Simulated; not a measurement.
# ¹⁷O MAS NMR of RbHO at two fields

RbHO (space group P2₁/m, No. 11). The field gradients at the nuclei come from a PBE calculation by the program. ¹⁷O has spin 5/2. Drawn is its central transition under fast spinning, to second order in the quadrupolar coupling, with 4.6 ppm of broadening; dotted lines mark the isotropic shift.

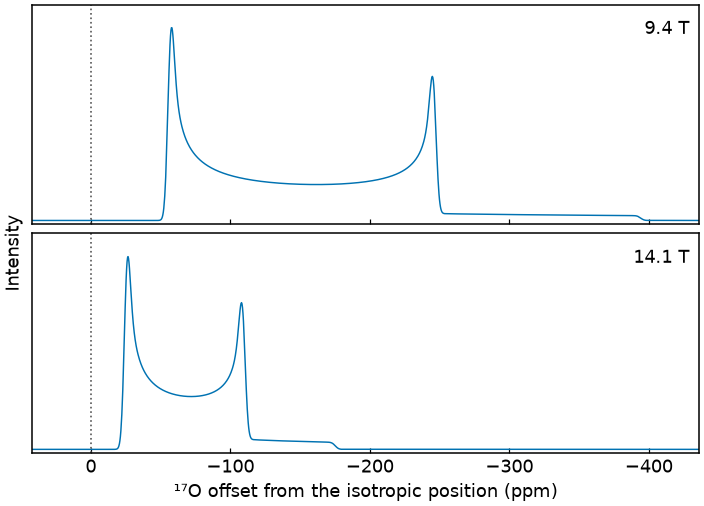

```
site                      neighbours  atoms in the computed cell  C_Q (MHz)     η
   O  the oxygen of a hydroxyl group                           2       8.80  0.01
```

One site gives one such line: its steps and horns come from crystallites in all orientations, not from several sites. The second-order effect pulls the line to the right of its isotropic position, the centre of gravity of O by 157.6 ppm at 9.4 T and by 70.1 ppm at 14.1 T. In ppm it falls with the square of the field, so the line also narrows by the same factor, 2.2. Whether RbHO takes this structure at room conditions isn't tested here.

Measured cost: 1.7 s on 2 threads of Arm Neoverse V2, shared host (SCF and fields at the nuclei, PBE, RbHO, 6 atoms, k-mesh 4×4×3, cutoff 420 eV).
